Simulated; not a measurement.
# WNH (quintet): trial inputs and their diagnosis

3 inputs are run for WNH (quintet) as typed; the log has to tell whether the result can be used and what must change.

Method: the settings change from run to run; program: unnamed code, Gaussian basis.

22 further runs of the same task are left out: 1 for a known fault of the program, 8 that didn't finish, 13 set aside as unsound or not needed. Runs told in other sessions of the task aren't counted.

**1. What is computed**

The geometry is a PBE0/def2-TZVP stationary point (not a proven minimum) of the parent state, kept for this charge and spin. No spin-orbit coupling is included. Elements past krypton take def2 core potentials.

3 atoms, charge 0, spin multiplicity 5.

Atoms are counted from 1 here; the program's logs count them from 0.

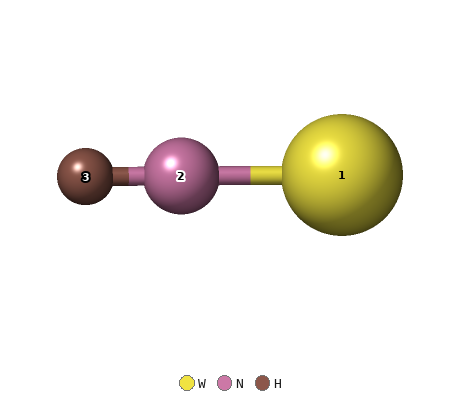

The structure; tungsten yellow, nitrogen pink, hydrogen brown; atoms are numbered from 1 in the order of the file.

**2. Try 1**

Input file in.yaml:

```yaml
crystal:
  periodic: [false, false, false]
  atoms:
    - {symbol: W, position_ang: [0.000000, 0.000000, -1.464300]}
    - {symbol: N, position_ang: [0.000000, 0.000000, 0.228100]}
    - {symbol: H, position_ang: [0.000000, 0.000000, 1.236200]}
basis:
  gaussian: {orbitals: def2-SVP}
magnetization: {spin_polarized: false, initial_magnetization: 4}
correlation: {method: sc_nevpt2, electrons: outside_noble_gas, active_space: {window: {electrons: 6, orbitals: 6}, states: [{multiplicity: 6, weights: [1, 1, 1, 1, 1, 1, 1, 1, 1, 1, 1, 1, 1, 1, 1, 1, 1, 1, 1, 1, 1, 1, 1, 1, 1, 1, 1, 1, 1, 1]}]}}
```

The run is started by

```console
dft run in.yaml --threads 1 --pin off --events-out ev --progress --plain --max-ram 2393MiB
```

Standard output:

```text
Functional definition: HF
  name "HF"
  cite "Fock, Z. Phys. 61, 126 (1930) doi:10.1007/BF01340294"
  parent pbe
  exchange = exact_x
  correlation = 0
930 factors; integrals over basis functions are off by at most 1.7e-7 eV
mean field evaluation 1: about -3296.0012 eV, gradient 4.0e1 eV
mean field evaluation 2: about -3296.0086 eV, gradient 4.0e1 eV
mean field evaluation 4: about -3299.8604 eV, gradient 4.1e0 eV
mean field evaluation 8: about -3299.9647 eV, gradient 1.9e-1 eV
mean field evaluation 16: about -3297.1689 eV, gradient 2.8e-1 eV
mean field evaluation 32: about -3299.9641 eV, gradient 1.9e-1 eV
mean field evaluation 64: about -3299.4247 eV, gradient 1.2e1 eV
mean field evaluation 96: about -3299.8387 eV, gradient 2.7e-6 eV
mean field evaluation 128: about -3299.9506 eV, gradient 8.1e-1 eV
mean field -3299.96510767 eV, -121.2714809103 hartree, gradient 3.2e-6 eV, S^2 6.000000; 14 other end points of the search recorded, 0 dependent functions left out
reference -3299.96510767 eV, -121.2714809103 hartree; 13, 9 occupied and 38, 42 virtual orbitals, 930 factors
Error: 6 electrons in 6 orbitals have no state of multiplicity 6
```

It took 2.6 s on 1 thread of Arm Neoverse V1, shared host.

**Diagnosis.** The run stopped with an error. The list of states asked for (weights, spin or count) can't be met. To mend it, mend what the message names.

**3. Try 2**

Input file in.yaml:

```yaml
crystal:
  periodic: [false, false, false]
  atoms:
    - {symbol: W, position_ang: [0.000000, 0.000000, -1.464300]}
    - {symbol: N, position_ang: [0.000000, 0.000000, 0.228100]}
    - {symbol: H, position_ang: [0.000000, 0.000000, 1.236200]}
basis:
  gaussian: {orbitals: def2-SVP}
magnetization: {spin_polarized: false, initial_magnetization: 4}
correlation: {method: fic_mrcisd_q, electrons: outside_noble_gas}
accuracy: high
scf: {lower_state_search: light}
```

Launched as before.

Standard output:

```text
Error: this correlation method needs an active space: name one as the reference
```

It took 0.03 s on 1 thread of Arm Neoverse V1, shared host.

What is wrong: The run was refused. This method needs an active space and has none. Fix: add an active_space block.

**4. Try 3**

Input file in.yaml:

```yaml
crystal:
  periodic: [false, false, false]
  atoms:
    - {symbol: W, position_ang: [0.050000, 0.050000, 0.528100]}
    - {symbol: N, position_ang: [0.000000, 0.000000, 0.228100]}
    - {symbol: H, position_ang: [0.000000, 0.000000, 1.236200]}
basis:
  gaussian: {orbitals: def2-SVP}
magnetization: {spin_polarized: true, initial_magnetization: 4}
correlation: {method: ccsd_t, electrons: outside_noble_gas}
scf: {lower_state_search: off}
```

The command is unchanged.

Standard output, shortened:

```text
Functional definition: HF
  name "HF"
  cite "Fock, Z. Phys. 61, 126 (1930) doi:10.1007/BF01340294"
  parent pbe
[...]
509 factors; integrals over basis functions are off by at most 3.4e-4 eV
[...]
a density is far from that of the atoms, so the factors are made again for it
575 factors; integrals over basis functions are off by at most 2.7e-5 eV
[...]
mean field -619.28325775 eV, -22.7582399570 hartree, gradient 1.6e-6 eV, S^2 6.004777; 1 other end points of the search recorded, 0 dependent functions left out
5 core orbitals not correlated: weight in the atoms' cores, before any rotation towards them, 0.896 or more for the frozen orbitals, at most 0.076 for the correlated occupied ones
reference -619.28325775 eV, -22.7582399570 hartree; 8, 4 occupied and 38, 42 virtual orbitals, 575 factors
second order -5.24683447 eV of doubles, -0.00000000 eV of singles
cycle   1  -5.04457073 eV  change    2.0e-1 eV  update   4.1e-2
[...]
cycle  13  -5.14043498 eV  change    1.7e-6 eV  update   9.1e-6
perturbative correction -0.07529238 eV, -0.0027669438 hartree
Total energy: -624.49898510 eV, -22.9499144019 hartree
Checks for a lower state left out: stability, starts, cluster_reference, orbital_swaps, neighbouring_geometries, increment
```

Run time: 1.8 s. Hardware: 1 thread of Arm Neoverse V1, shared host.

Diagnosis: The run converged, which proves nothing about the input. One atom lies on top of another. The shortest distance is 0.31 Å, against 1.01 Å in the geometry of step 1. Its energy belongs to another geometry. Fix: restore its position.

**5. Summary**

```
try                    level                ended                                                               cause    time
  1     NEVPT2(6,6)/def2-SVP  stopped by an error  the list of states asked for (weights, spin or count) can't be met   2.6 s
  2  'fic_mrcisd_q'/def2-SVP              refused                      this method needs an active space and has none  0.03 s
  3  CCSD(T) on UHF/def2-SVP            converged                                     one atom lies on top of another   1.8 s
```

1 stopped by an error, 1 refused, 1 converged. The input that converges on a wrong geometry or spin is the dangerous one: no error points at it, so geometry and ⟨S²⟩ have to be checked.
